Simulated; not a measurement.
# La7YbGe8I8: single-point calculation (part 1 of 2)

System: La7YbGe8I8 (defect cell, 24 atoms in the cell).
Method: DFT PBEsol, scalar-relativistic, plane waves, PAW, spin-polarised.

The structure derives from a Materials Project entry. It belongs to a series of runs on one base structure; here: search for the state of the open shells. Figures and captions count atoms from 1; the log counts them from 0 in places.

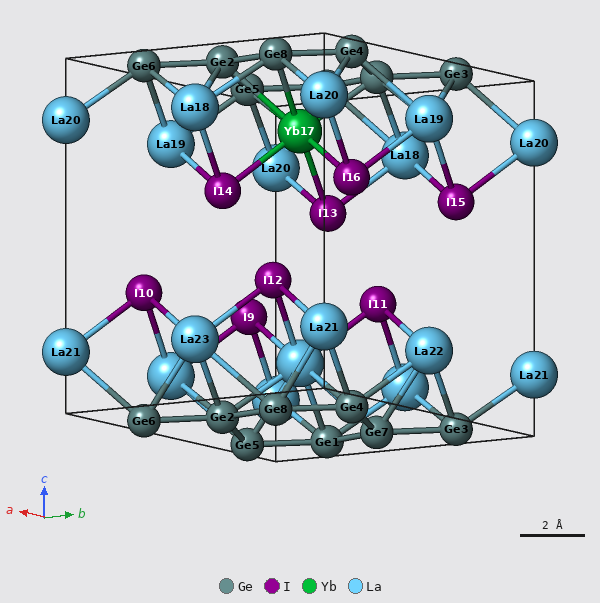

The structure as given in the input (ball-and-stick view of the cell of the calculation, seen at an oblique angle; atoms are numbered from 1 in the order of the input). An atom can appear more than once, as a periodic image.

**Summary**

```tsv
quantity	value
outcome	converged
electrons treated	349
free energy	−150320.1783 eV
Fermi energy	9.013 eV
gap on the k-point mesh	0.13 eV
net moment of the cell	0.93 μB
integrated absolute moment	1.05 μB
largest force (length of the vector)	0.862 eV/Å
hardware	8 threads of Arm Neoverse V2, 24 GiB of memory available, shared host
wall time	12 s (CPU time 84 s)
peak memory	1.4 GiB
```

The k-point mesh is coarse (a preliminary or cheap run), so energies and forces are approximate. The electronic state found may not be the lowest one. Warnings of the run: the state was not tested for a lower one. So coarse a mesh can miss the band edges, so the true gap of this method can be much smaller, or zero.

**Input file**
```yaml
crystal:
  lattice:
    - [4.349521087, -7.5335915226, 0.0]
    - [-8.6990421837, 5.7e-09, 0.0]
    - [0.0, 0.0, -11.6929401015]
  atoms:
    - { symbol: Ge, position: [0.1688053181, 0.3354595948, 0.0096873691] }
    - { symbol: Ge, position: [0.6637350806, 0.3327698213, 0.0118003381] }
    - { symbol: Ge, position: [0.1666666667, 0.8333333333, 0.0094123329] }
    - { symbol: Ge, position: [0.6633628433, 0.8328557509, 0.0056271308] }
    - { symbol: Ge, position: [0.3344335946, 0.1613623622, 0.9914953129] }
    - { symbol: Ge, position: [0.8333333333, 0.1666666667, 0.9905876671] }
    - { symbol: Ge, position: [0.3316639476, 0.6601395622, 0.9903097528] }
    - { symbol: Ge, position: [0.8278158986, 0.671925827, 0.9880765207] }
    - { symbol: I, position: [0.3333333333, 0.1666666667, 0.3508604676] }
    - { symbol: I, position: [0.8333333333, 0.1666666667, 0.3508604676] }
    - { symbol: I, position: [0.3333333333, 0.6666666667, 0.3508604676] }
    - { symbol: I, position: [0.8333333333, 0.6666666667, 0.3508604676] }
    - { symbol: I, position: [0.1649762761, 0.3359222281, 0.6525168133] }
    - { symbol: I, position: [0.6679736854, 0.3374356133, 0.6481074264] }
    - { symbol: I, position: [0.1666666667, 0.8333333333, 0.6491395324] }
    - { symbol: I, position: [0.6730588619, 0.8404891089, 0.649482822] }
    - { symbol: Yb, position: [0.4966271123, 0.4966885109, 0.8277256815], spin: 1.0 }
    - { symbol: La, position: [1.0, 0.5, 0.8264763832] }
    - { symbol: La, position: [0.5, 1.0, 0.8264763832] }
    - { symbol: La, position: [1.0, 1.0, 0.8264763832] }
    - { symbol: La, position: [0.0, 0.0, 0.1735236168] }
    - { symbol: La, position: [0.5, 0.0, 0.1735236168] }
    - { symbol: La, position: [0.0, 0.5, 0.1735236168] }
    - { symbol: La, position: [0.5, 0.5, 0.1735236168] }
basis:
  ecutwfc: 420
  xc_grid: 2
kpoints:
  mp_grid: { grid: [1, 1, 1], shift: [0.0, 0.0, 0.0] }
hamiltonian:
  xc: pbesol
scf:
  occupations: { method: gaussian, width: 0.05 }
output:
  forces: true
  stress: false
  eigenvalues: true
  populations: true
  hubbard: { sites: [{ species: Yb, l: f }] }
magnetization:
  spin_polarized: true
```

Launched with:
```bash
dft run input.yaml --threads 8 --pin off --max-ram 14336MiB --backend cpu --events-out ev --progress --plain --runs-dir out
```

**The program's output**
```
Warning: where an SCF of this run starts from atoms to list the orders of its open shells, Yb (site 16, from 0) starts with 0.44 μB on its 4f shell and 0.44 μB on its 5d shell, in the place of the 1.00 μB that the deck gives it: its open shells can hold no more by Hund's first rule. To start from spheres of the given moment, type scf.initial_density.shell_occupations: []
Yb: projections on atomic orbitals take those of the free atom [Kr 4d10] 4f14 5s2 5p6 5d0 6s2, of charge +0.00 (hamiltonian.pseudopotentials.projection_atoms); the dataset's partial waves leave at most 1.5e-4 of an orbital's norm unspanned inside its sphere
La: projections on atomic orbitals take those of the free atom [Kr 4d10] 4f0 5s2 5p6 5d1 6s2, of charge +0.00 (hamiltonian.pseudopotentials.projection_atoms); the dataset's partial waves leave at most 1.9e-5 of an orbital's norm unspanned inside its sphere
Engine: dft, aarch64-unknown-linux-gnu
Pseudopotentials: kind: paw
Pseudopotential: Ge, paw, valence charge 14, recommended cutoff 420 eV (normal), Ge.paw
Pseudopotential: I, paw, valence charge 17, recommended cutoff 420 eV (normal), I.paw
Pseudopotential: Yb, paw, valence charge 24, recommended cutoff 420 eV (normal), Yb.paw
Pseudopotential: La, paw, valence charge 11, recommended cutoff 420 eV (normal), La.paw
Functional definition: PBEsol
  exchange = pbesol_x
  correlation = pbesol_c
Crystal: 24 atoms, lattice volume = 766.297 Å³
Basis set: ecut = 420 eV, 15009 PW (Γ), exchange–correlation on 120×120×160 points (8 copies of the dense FFT grid, shifted against one another)
Bands: 210, of which v1, the nominal top of the filled ones, is band 175 counted from 1 (174 counted from 0)
Symmetry: 1 space group operations
Space group: P1 (ITA 1), of the structure as read, at distance tolerance 9.2e-5 Å
Magnetic group: BNS 1.1 (UNI 1), of the structure as read, at distance tolerance 9.2e-5 Å
k-points: 1
Non-local potential: Ge, projectors of the file, l = 0: 2, l = 1: 2, l = 2: 3, l = 3: 1
Non-local potential: I, projectors of the file, l = 0: 2, l = 1: 2, l = 2: 2, l = 3: 2
Non-local potential: Yb, projectors of the file, l = 0: 3, l = 1: 2, l = 2: 2, l = 3: 3
Non-local potential: La, projectors of the file, l = 0: 3, l = 1: 2, l = 2: 2, l = 3: 3
PAW form: soft (Blöchl's): semilocal exchange-correlation on the pseudo side does not see the compensation charge
PAW frozen core: Ge, regenerated for the run's functional, and the local potential with it (the file was generated under x = pbe(κ = 0.804, μ = 0.2195149727645171), c = pbe(β = 0.06672455060314922))
PAW frozen core: I, regenerated for the run's functional, and the local potential with it (the file was generated under x = pbe(κ = 0.804, μ = 0.2195149727645171), c = pbe(β = 0.06672455060314922))
PAW frozen core: Yb, regenerated for the run's functional, and the local potential with it (the file was generated under x = pbe(κ = 0.804, μ = 0.2195149727645171), c = pbe(β = 0.06672455060314922))
PAW frozen core: La, regenerated for the run's functional, and the local potential with it (the file was generated under x = pbe(κ = 0.804, μ = 0.2195149727645171), c = pbe(β = 0.06672455060314922))
PAW one-centre angular grid: Ge, 590 points (default); XC on 64 Gauss nodes
PAW one-centre angular grid: I, 590 points (default); XC on 64 Gauss nodes
PAW one-centre angular grid: Yb, 590 points (default); XC on 64 Gauss nodes
PAW one-centre angular grid: La, 590 points (default); XC on 64 Gauss nodes
Initial density: superposition of atomic densities (chi_scale 0.1, normalization cell, long waves of neutral atoms (reshape's long-wave potential 2.27 eV rms, cloud 3.46 Å wide))
Starting moments: Σ|m| = 1 μB on 1 of 24 sites
Initial wavefunctions: pseudopotential atomic-orbital guess
Functional: x = pbesol(κ = 0.804, μ = 0.12345679012345678), c = pbesol(β = 0.046)
SCF iter   1: F=—  HF=-150441.853049 eV  |F-HF|=—  |Δ(HF+E_count)|=         —  Δρ=1.72e-1 (↑1.72e-1 ↓1.72e-1)  dr2=3.69e3  dr2_m=1.78e-1  M=0.263 μB ∫|m|=0.362 μB  β_m=0.30  ethr=3.10e-3  ⟨swp⟩=8.0  Hψ=1461  notcnv=0
Mixer restart at iter 1: flushing history
preconditioner: auto → Kerker (q_TF=auto, 2.393 Å⁻¹)  [metal: Δε(μ)=0.003 eV  Ē_g=3.874 eV  σ=0.050 eV  W_gap=0.03  n_scr=182 (ndim 8)  ℏωp=15.0 eV  f_vac=0.080  D(μ)=143.56/eV (n_scr^D=2540)]
spin=Collinear: Kerker preconditioning applied to the charge; magnetization (m = ρ↑ − ρ↓) channel mixes plain (no charge-response kernel on spin).
SCF iter   2: F=—  HF=-150381.652187 eV  |F-HF|=—  |Δ(HF+E_count)|=    6.02e1  Δρ=4.89e-2 (↑4.87e-2 ↓4.89e-2)  dr2=3.82e2  dr2_m=6.05e-2  M=0.604 μB ∫|m|=0.669 μB  β_m=0.28  ethr=3.10e-3  ⟨swp⟩=25.0  Hψ=3788  notcnv=0  defer=8
preconditioner: auto → Resta (q_TF=auto, 2.393 Å⁻¹)  ε∞=4.4  [insulator: Δε(μ)=0.054 eV  Ē_g=9.424 eV  σ=0.050 eV  W_gap=0.50  n_scr=182 (ndim 8)  ℏωp=17.3 eV  f_vac=0.042  D(μ)=31.50/eV (n_scr^D=262)  ε∞_Penn≈4.4]
spin=Collinear: Resta preconditioning applied to the charge; magnetization (m = ρ↑ − ρ↓) channel mixes plain (no charge-response kernel on spin).
SCF iter   3: F=—  HF=-150339.177332 eV  |F-HF|=—  |Δ(HF+E_count)|=    4.25e1  Δρ=3.19e-2 (↑3.19e-2 ↓3.19e-2)  dr2=4.93e1  dr2_m=5.98e-2  M=0.327 μB ∫|m|=0.398 μB  β_m=0.38  ethr=3.10e-3  ⟨swp⟩=7.0  Hψ=937  notcnv=0  defer=54
SCF iter   4: F=—  HF=-150326.615360 eV  |F-HF|=—  |Δ(HF+E_count)|=    1.26e1  Δρ=2.01e-2 (↑2.00e-2 ↓2.01e-2)  dr2=1.43e1  dr2_m=4.99e-3  M=0.410 μB ∫|m|=0.436 μB  β_m=0.46  ethr=3.10e-3  ⟨swp⟩=6.5  Hψ=795  notcnv=0  defer=54
SCF iter   5: F=—  HF=-150322.108617 eV  |F-HF|=—  |Δ(HF+E_count)|=    4.51e0  Δρ=1.05e-2 (↑1.05e-2 ↓1.04e-2)  dr2=5.64e0  dr2_m=8.65e-4  M=0.528 μB ∫|m|=0.553 μB  β_m=0.60  ethr=3.10e-3  ⟨swp⟩=4.0  Hψ=788  notcnv=0  defer=54
SCF iter   6: F=—  HF=-150320.865070 eV  |F-HF|=—  |Δ(HF+E_count)|=    1.24e0  Δρ=6.87e-3 (↑6.00e-3 ↓6.87e-3)  dr2=2.40e0  dr2_m=5.99e-3  M=0.608 μB ∫|m|=0.646 μB  β_m=0.46  ethr=1.62e-3  ⟨swp⟩=5.0  Hψ=790  notcnv=0  defer=54
SCF iter   7: F=—  HF=-150320.551702 eV  |F-HF|=—  |Δ(HF+E_count)|=   3.13e-1  Δρ=4.37e-3 (↑4.33e-3 ↓4.37e-3)  dr2=1.27e0  dr2_m=1.99e-3  M=0.669 μB ∫|m|=0.716 μB  β_m=0.64  ethr=6.89e-4  ⟨swp⟩=4.0  Hψ=878  notcnv=0  defer=54
SCF iter   8: F=—  HF=-150320.248450 eV  |F-HF|=—  |Δ(HF+E_count)|=   3.03e-1  Δρ=2.02e-3 (↑1.86e-3 ↓2.02e-3)  dr2=2.72e-1  dr2_m=9.12e-4  M=0.798 μB ∫|m|=0.869 μB  β_m=0.72  ethr=3.63e-4  ⟨swp⟩=6.5  Hψ=809  notcnv=0  defer=54
SCF iter   9: F=—  HF=-150320.197435 eV  |F-HF|=—  |Δ(HF+E_count)|=   5.10e-2  Δρ=1.08e-3 (↑1.02e-3 ↓1.08e-3)  dr2=7.06e-2  dr2_m=3.01e-4  M=0.870 μB ∫|m|=0.960 μB  β_m=0.82  ethr=7.81e-5  ⟨swp⟩=6.0  Hψ=582  notcnv=0  defer=54
SCF iter  10: F=—  HF=-150320.178448 eV  |F-HF|=—  |Δ(HF+E_count)|=   1.90e-2  Δρ=1.72e-4 (↑1.72e-4 ↓1.35e-4)  dr2=1.21e-3  dr2_m=2.28e-5  M=0.924 μB ∫|m|=1.039 μB  β_m=0.79  ethr=2.02e-5  ⟨swp⟩=6.5  Hψ=777  notcnv=0  defer=56
SCF iter  11: F=—  HF=-150320.178336 eV  |F-HF|=—  |Δ(HF+E_count)|=   1.12e-4  Δρ=6.03e-5 (↑6.03e-5 ↓5.82e-5)  dr2=2.40e-4  dr2_m=5.13e-7  M=0.927 μB ∫|m|=1.044 μB  β_m=0.73  ethr=3.48e-7  ⟨swp⟩=2.5  Hψ=815  notcnv=0  defer=58
SCF iter  12: F=—  HF=-150320.178336 eV  |F-HF|=—  |Δ(HF+E_count)|=         —  Δρ=2.51e-5 (↑2.46e-5 ↓2.51e-5)  dr2=2.16e-5  dr2_m=9.44e-7  M=0.928 μB ∫|m|=1.045 μB  β_m=0.73  ethr=6.89e-8  ⟨swp⟩=2.0  Hψ=674  notcnv=0  defer=58
Mixer restart at iter 12: flushing history
SCF iter  13: F=—  HF=-150320.178338 eV  |F-HF|=—  |Δ(HF+E_count)|=   1.76e-6  Δρ=1.71e-5 (↑1.71e-5 ↓1.16e-5)  dr2=6.07e-6  dr2_m=4.64e-7  M=0.928 μB ∫|m|=1.045 μB  β_m=0.83  ethr=6.19e-9  ⟨swp⟩=3.0  Hψ=781  notcnv=0  defer=58
SCF iter  14: F=—  HF=-150320.178345 eV  |F-HF|=—  |Δ(HF+E_count)|=   6.99e-6  Δρ=2.13e-5 (↑1.29e-5 ↓2.13e-5)  dr2=9.34e-6  dr2_m=1.53e-7  M=0.928 μB ∫|m|=1.045 μB  β_m=0.83  ethr=1.74e-9  ⟨swp⟩=3.0  Hψ=785  notcnv=0  defer=58
SCF iter  15: F=—  HF=-150320.178348 eV  |F-HF|=—  |Δ(HF+E_count)|=   3.28e-6  Δρ=1.24e-5 (↑1.24e-5 ↓7.04e-6)  dr2=2.74e-6  dr2_m=7.01e-8  M=0.928 μB ∫|m|=1.045 μB  β_m=0.64  ethr=1.74e-9  ⟨swp⟩=4.0  Hψ=798  notcnv=0  defer=58
SCF iter  16: F=—  HF=-150320.178347 eV  |F-HF|=—  |Δ(HF+E_count)|=   1.40e-6  Δρ=2.54e-6 (↑2.10e-6 ↓2.54e-6)  dr2=1.18e-7  dr2_m=2.63e-8  M=0.928 μB ∫|m|=1.045 μB  β_m=0.73  ethr=7.84e-10  ⟨swp⟩=3.0  Hψ=784  notcnv=0  defer=58
SCF iter  17: F=—  HF=-150320.178347 eV  |F-HF|=—  |Δ(HF+E_count)|=   1.74e-7  Δρ=1.14e-6 (↑8.21e-7 ↓1.14e-6)  dr2=2.14e-8  dr2_m=4.28e-9  M=0.928 μB ∫|m|=1.045 μB  β_m=0.83  ethr=3.38e-11  ⟨swp⟩=3.0  Hψ=947  notcnv=0  defer=58
iter 18 did not close the SCF: its close was put off for a magnetic moment that had not settled (scf_convergence_deferred on its scf_iter line)
SCF iter  18: F=-150320.178347 eV  HF=-150320.178347 eV  |F-HF|=2.41e-8  |Δ(HF+E_count)|=   1.99e-8  Δρ=1.42e-6 (↑2.56e-7 ↓1.42e-6)  dr2=2.12e-8  dr2_m=3.74e-9  M=0.928 μB ∫|m|=1.045 μB  β_m=0.91  ethr=6.13e-12  ⟨swp⟩=18.5  Hψ=3125  notcnv=0
iter 19 did not close the SCF: its close was put off for a magnetic moment that had not settled (scf_convergence_deferred on its scf_iter line)
SCF iter  19: F=-150320.178347 eV  HF=-150320.178347 eV  |F-HF|=6.96e-9  |Δ(HF+E_count)|=   1.46e-9  Δρ=6.73e-7 (↑1.66e-7 ↓6.73e-7)  dr2=6.27e-9  dr2_m=5.02e-10  M=0.928 μB ∫|m|=1.045 μB  β_m=0.92  ethr=6.07e-12  ⟨swp⟩=2.5  Hψ=1290  notcnv=0
SCF iter  20: F=-150320.178347 eV  HF=-150320.178347 eV  |F-HF|=8.73e-10  |Δ(HF+E_count)|=    0.00e0  Δρ=2.21e-7 (↑5.14e-8 ↓2.21e-7)  dr2=6.89e-10  dr2_m=6.27e-11  M=0.928 μB ∫|m|=1.045 μB  ethr=1.80e-12  ⟨swp⟩=2.0  Hψ=867  notcnv=0
SCF 1 converged in 20 iterations: F = -150320.178347 eV  dr2 = 6.89e-10
  greatest PAW one-centre occupation: 0.999 electrons in one spin orbital (limit 2), on the I atom at site 12 (counted from 0), in its partial waves of l = 2
```

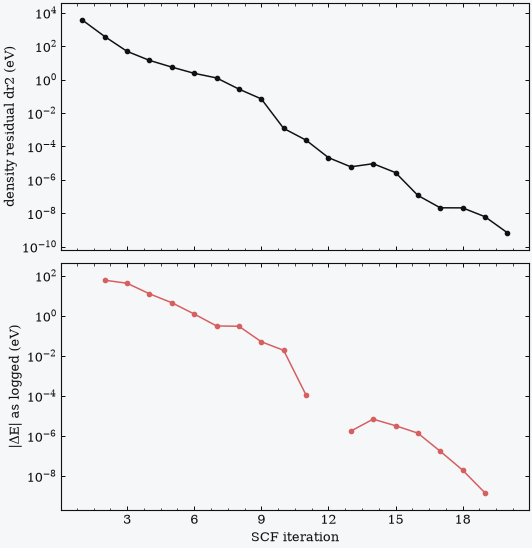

Convergence of the self-consistent field: density residual dr2 and size of the energy change against the SCF iteration. The residual falls almost steadily, with no more than small rises.

```
SCF converged after 20 iterations
Magnetization: 0.9277 μB (174.9638 up, 174.0362 down)
Absolute magnetization: 1.0529 μB (∫|ρ↑−ρ↓|, with the PAW one-centre terms)
Spin contamination: 0.0025 ħ² per cell (⟨S²⟩ above its minimum at these occupations)
Per-site moments (μB) at R_I (Å): [(-0.0027300119457871488, 1.0132990095508105), (-0.0025289815480110983, 1.0283011729820153), (-0.0001857352574443131, 1.0231303751059357), (-0.0020123537942795923, 1.0147192348235552), (0.000536959650651251, 1.0231303751059357), (-0.0017331783024984587, 1.0399443572243474), (0.00043558120605506303, 1.0132990095508105), (0.0008124056265323655, 1.0147192348235552), (0.0031466095589200607, 1.343375350038653), (0.0026331161475337582, 1.3433753500386527), (0.0025549438942511077, 1.343375350038653), (0.0027504465261667297, 1.343375350038653), (0.006969982561860692, 1.3227563596185843), (0.006951483397699452, 1.3434854819072017), (0.0019874316829632454, 1.343375350038653), (0.005939462684524118, 1.3271285075516501), (0.15484359294686267, 1.2870748348626284), (0.03523430913493568, 1.2989126657290435), (0.03145210020040446, 1.2906461422697908), (0.030332317406872342, 1.2836791875732163), (0.03516322654848575, 1.303686333966818), (0.033455176490885544, 1.2953615374443992), (0.035223603626619755, 1.3029343704884133), (0.04274720102462719, 1.2908692730432398)]
Free energy (F): -150320.178347 eV
Harris-Foulkes:  -150320.178347 eV  (|F-HF|=8.73e-10)
Internal energy: -150320.172714 eV  (E = F + TS)
E sigma→0 (E₀):  -150320.175530 eV
Entropy (-TS):   -0.005633 eV (-0.235 meV/atom)
Fermi energy:    9.013357 eV
--- Per-component energies (eV) ---
  E_band       = -4347.823667
  E_kinetic    = 4114.482702
  E_local      = -53795.983870  (includes V_loc(G=0)·N_el)
  E_nonlocal   = 3878.767252
  E_hartree    = 25208.142054
  E_xc         = -2757.121234
  E_vxc        = -2790.802838  (∫ρ·V_xc dr)
  E_paw        = -98256.863101  (= ΣΔE_a)
  E_vpaw       = -6170.569783  (= ΣTr[D̂ρ^β])
  E_aug_tail   = 0.002227  (compensation charges beyond the density's cutoff)
  E_ewald      = -28724.555130
  E_core_change = 12.956387  (= ΣΔE_core)
  E_smearing   = -0.005633  (= −TS)
  E_closure    = 0.000000  (closes the sum)
  Σ components = -150320.178347   (vs F -150320.178347, Δ=0.00e0)
```
